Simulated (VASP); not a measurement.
# Band structure of CaF₂, by element

CaF₂, cubic, space group Fm3̄m (No. 225); a = 5.338 Å. An LDA calculation by VASP (a plane-wave cutoff of 460 eV and 8 × 8 × 8 k-points). The size of the dots shows how much of each state lies on each element, as shares of the weight projected on atoms.

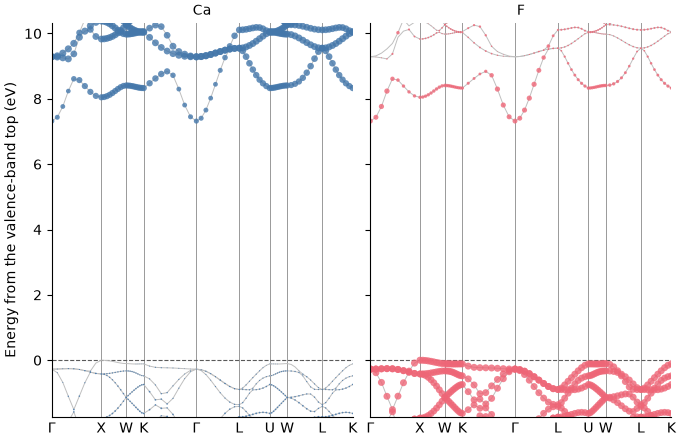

At the valence-band top, at X, nearly all of the weight lies on F. At the conduction-band bottom, at Γ, 52 % of the weight lies on Ca and 48 % on F. Along this path the valence-band top lies at X and the conduction-band bottom at Γ. The gap between them is 7.32 eV and indirect; the smallest vertical gap is 7.59 eV, at Γ. LDA as a rule gives too small a gap, so the measured one is probably larger.

The run (VASP, SCF and bands, LDA, CaF2, 3 atoms, k-mesh 8×8×8, cutoff 460 eV) took 18 s on 4 MPI ranks of AMD EPYC 7R13 (Zen 3), shared host.
